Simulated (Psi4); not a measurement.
# ClF (chlorine monofluoride): a chain of runs

Wanted: a geometry optimisation (PBEh-3c/def2-mSVP), then the harmonic vibrations, then a single-point energy (MP2/cc-pVTZ) of ClF (chlorine monofluoride). 

Program for the calculation: Psi4 1.11.

**Measured values to compare with.**

From NIST CCCBDB, for the gas: dipole moment 0.88 D.

The runs below are set against these values where they give the same quantity.

### Step 1. The molecule

ClF has 2 atoms, charge 0, and is taken as a singlet. SMILES: `FCl`. All atoms were displaced at random from a relaxed shape. The run starts from this shape.

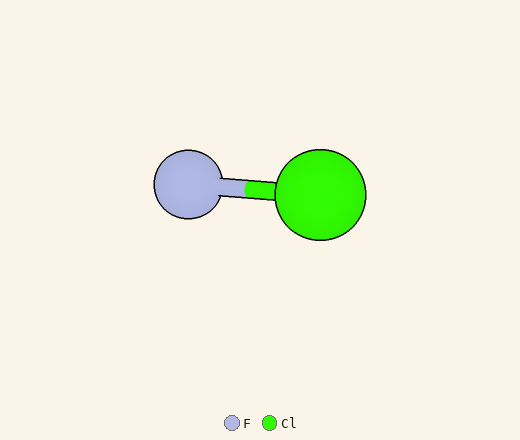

The structure, seen from a chosen angle (fluorine light blue, chlorine green).

### Step 2. A geometry optimisation at PBEh-3c/def2-mSVP (density fitting) (run 1)

The input, input.inp:

```
memory 1600 MB

molecule {
  0 1
  F
  Cl 1 1.657009
}

set geom_maxiter 60

opt("pbeh-3c")
```

Started as:

```
psi4 -i input.inp -o input.out -n 1
```

input.out:

```text
[...]
  Running in c2v symmetry.
[...]
  Nuclear repulsion =   48.861601374832610
[...]
  Multiplicity = 1
[...]
  Nalpha       = 13
  Nbeta        = 13
[...]
    Number of basis functions: 33
[...]
   @DF-RKS iter   1:  -559.25126126426539   -2.17499e-01   9.83148e-03 ADIIS/DIIS
[...]
   @DF-RKS iter   6:  -559.26621482839494   -7.95808e-13   7.39906e-09 DIIS
[...]
  @DF-RKS Final Energy:  -559.26621482839494
   => Energetics <=
    Nuclear Repulsion Energy =             49.7207296081128050
    One-Electron Energy =                -872.9399337139061572
    Two-Electron Energy =                 286.3233610704480725
    DFT Exchange-Correlation Energy =     -22.3719676310614695
    Empirical Dispersion Energy =           0.0015958380117539
    VV10 Nonlocal Energy =                  0.0000000000000000
    Total Energy =                       -559.2662148283949364
[...]
 Multipole Moments:
 ------------------------------------------------------------------------------------
     Multipole            Electronic (a.u.)      Nuclear  (a.u.)        Total (a.u.)
 ------------------------------------------------------------------------------------
 L = 1.  Multiply by 2.5417464519 to convert [e a0] to [Debye]
 Dipole X            :          0.0000000            0.0000000            0.0000000
 Dipole Y            :          0.0000000            0.0000000            0.0000000
 Dipole Z            :         -0.0758751            0.4705924            0.3947173
 Magnitude           :                                                    0.3947173
[...]
  -Total Gradient:
     Atom            X                  Y                   Z
    ------   -----------------  -----------------  -----------------
       1        0.000000000000     0.000000000000     0.000003046970
       2        0.000000000000     0.000000000000     0.000054936601
[...]
```

On the terminal:

```text
Optimizer: Optimization complete!
```

Run time: 8.1 s. Hardware: 1 thread of Intel Xeon at 2.60GHz (Ice Lake), shared host; peak memory 0.26 GiB.

Step by step:

```csv
step,energy from the first frame kept (eV),largest force (eV/Å)
0,0.0000,0.9347
1,-0.0132,0.1968
2,-0.0138,0.0178
3,-0.0138,0.0028
```

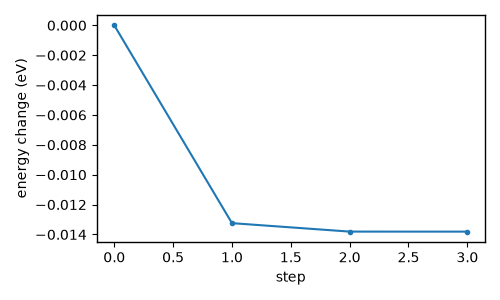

Energy along the run.

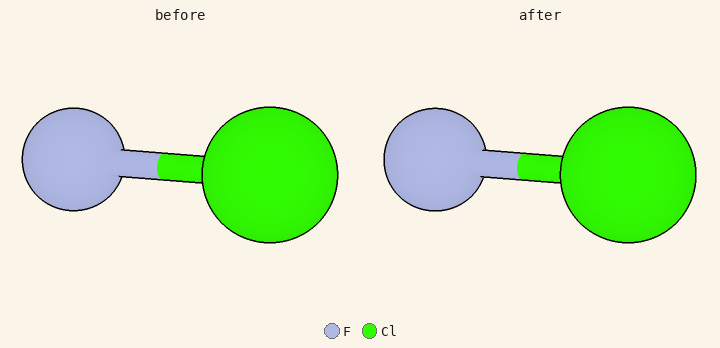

Before and after, at one scale.

After the run. Bond lengths: F1–Cl2 1.628 Å.

### Step 3. The harmonic vibrations at PBEh-3c/def2-mSVP (density fitting) (run 2)

The input, clf.dat:

```
memory 1.6 GB

molecule {
  0 1
  F      0.124000     0.012930     0.045767
  Cl    -0.008214     0.159662     1.662122
}

set globals {
  reference rks
  t 400.0
  rotational_symmetry_number 1
}

result, w = frequency("pbeh-3c", return_wfn=True)
```

Started as:

```
psi4 -i clf.dat -o clf.out -n 1
```

clf.out:

```text
[...]
  Running in c2v symmetry.
[...]
  Nuclear repulsion =   49.720717451431831
[...]
  Multiplicity = 1
[...]
  Nalpha       = 13
  Nbeta        = 13
[...]
    Number of basis functions: 33
[...]
   @DF-RKS iter   1:  -559.25223831872597   -1.78397e-01   9.69935e-03 ADIIS/DIIS
[...]
  Running in cs symmetry.
[...]
   @DF-RKS iter  10:  -559.26621482835174   -2.27374e-13   3.98673e-10 DIIS
[...]
  @DF-RKS Final Energy:  -559.26621482835174
   => Energetics <=
    Nuclear Repulsion Energy =             49.7207121196656701
    One-Electron Energy =                -872.9398985173834262
    Two-Electron Energy =                 286.3233431679684031
    DFT Exchange-Correlation Energy =     -22.3719674384169771
    Empirical Dispersion Energy =           0.0015958398145102
    VV10 Nonlocal Energy =                  0.0000000000000000
    Total Energy =                       -559.2662148283517354
[...]
  -Total Gradient:
     Atom            X                  Y                   Z
    ------   -----------------  -----------------  -----------------
       1        0.000000000000     0.000000001229     0.000002654740
       2        0.000000000000     0.000000025623     0.000055328851
[...]
  ==> Harmonic Vibrational Analysis <==
[...]
  Freq [cm^-1]                 881.7905
[...]
  IR activ [km/mol]            17.5384
[...]
  Total E_0, Enthalpy at 0 [K]                                                         -559.26420596 [Eh]
[...]
  Total H, Enthalpy at  400.00 [K]                                                     -559.25959659 [Eh]
[...]
  Total G, Gibbs energy at  400.00 [K]                                                 -559.29413569 [Eh]
[...]
```

Wall time 9.9 s (1 thread of Intel Xeon at 2.60GHz (Ice Lake), shared host); peak memory 0.26 GiB.

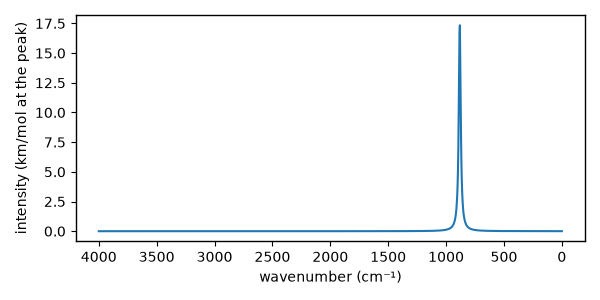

Harmonic infrared spectrum, unscaled, lines broadened by 10 cm⁻¹.

### Step 4. A single-point energy at MP2/cc-pVTZ (density fitting, density fitting for correlation) (run 3)

The input, input.in:

```
memory 1600 MB

molecule geom {
  0 1
  F      0.23432604     0.02443416     0.08648710
  Cl    -0.01552221     0.30171745     3.14095537
  units au
}

set basis cc-pVTZ
set freeze_core true

e_tot, wfn = energy("mp2", return_wfn=True)
print_variables()
```

Started as:

```
psi4 input.in input.out -n 1
```

input.out:

```text
[...]
  Running in c2v symmetry.
[...]
  Nuclear repulsion =   49.720717481248421
[...]
  Multiplicity = 1
[...]
  Nalpha       = 13
  Nbeta        = 13
[...]
    Number of basis functions: 64
[...]
   @DF-RHF iter   1:  -558.87765976130572   -3.32103e-01   6.97217e-03 DIIS/ADIIS
[...]
   @DF-RHF iter  11:  -558.90085326677024    0.00000e+00   1.65929e-09 DIIS
[...]
    Orbital Energies [Eh]
    ---------------------
    Doubly Occupied:
       1A1  -104.936045     2A1   -26.353487     3A1   -10.653669
       4A1    -8.121086     1B2    -8.116989     1B1    -8.116989
       5A1    -1.637576     6A1    -1.104275     2B1    -0.723022
       2B2    -0.723022     7A1    -0.697272     3B2    -0.491516
       3B1    -0.491516
[...]
  @DF-RHF Final Energy:  -558.90085326677024
   => Energetics <=
    Nuclear Repulsion Energy =             49.7207174812484212
    One-Electron Energy =                -872.9102121915016141
    Two-Electron Energy =                 264.2886414434829021
    Total Energy =                       -558.9008532667702411
[...]
 Multipole Moments:
 ------------------------------------------------------------------------------------
     Multipole            Electronic (a.u.)      Nuclear  (a.u.)        Total (a.u.)
 ------------------------------------------------------------------------------------
 L = 1.  Multiply by 2.5417464519 to convert [e a0] to [Debye]
 Dipole X            :          0.0000000           -0.0000000           -0.0000000
 Dipole Y            :          0.0000000            0.0000000            0.0000000
 Dipole Z            :          0.0062430            0.4705925            0.4768355
 Magnitude           :                                                    0.4768355
[...]
```

Run time: 2.6 s. Hardware: 1 thread of Intel Xeon at 2.60GHz (Ice Lake), shared host; peak memory 0.28 GiB.

### Step 5. What came out

| quantity | value |
| --- | --- |
| run 1, PBEh-3c/def2-mSVP: total energy at the end | -559.26621 Eh |
| run 1, PBEh-3c/def2-mSVP: dipole moment | 1.00 D |
| run 1, PBEh-3c/def2-mSVP: HOMO energy | -10.37 eV |
| run 1, PBEh-3c/def2-mSVP: LUMO energy | -1.74 eV |
| run 1, PBEh-3c/def2-mSVP: HOMO–LUMO gap | 8.63 eV |
| run 1, PBEh-3c/def2-mSVP: bond length | 1.628 Å |
| run 2, PBEh-3c/def2-mSVP: harmonic wavenumber | 882 cm⁻¹ |
| run 2, PBEh-3c/def2-mSVP: zero-point energy | 5.3 kJ/mol |
| run 2, PBEh-3c/def2-mSVP: ideal-gas entropy at 400 K (symmetry number 1 as used) | 54.2 cal/(mol K) |
| run 3, MP2/cc-pVTZ: total energy | -559.34565 Eh |
| run 3, MP2/cc-pVTZ: HOMO energy (Hartree–Fock orbitals) | -13.37 eV |
| run 3, MP2/cc-pVTZ: LUMO energy (Hartree–Fock orbitals) | 1.79 eV |
| run 3, MP2/cc-pVTZ: HOMO–LUMO gap (Hartree–Fock orbitals) | 15.17 eV |
| run 3, MP2/cc-pVTZ: correlation energy (6 core orbitals frozen) | -444.8 mEh |

What this shows: The optimisation (run 1, PBEh-3c/def2-mSVP) took 4 steps and changed the energy by -0.014 eV. At PBEh-3c/def2-mSVP: Experiment gives 0.88 D for the dipole moment (NIST CCCBDB), so the computed value is 0.12 D (14 %) too high. The one mode (run 2, PBEh-3c/def2-mSVP) is real, so the shape is a minimum at this level.
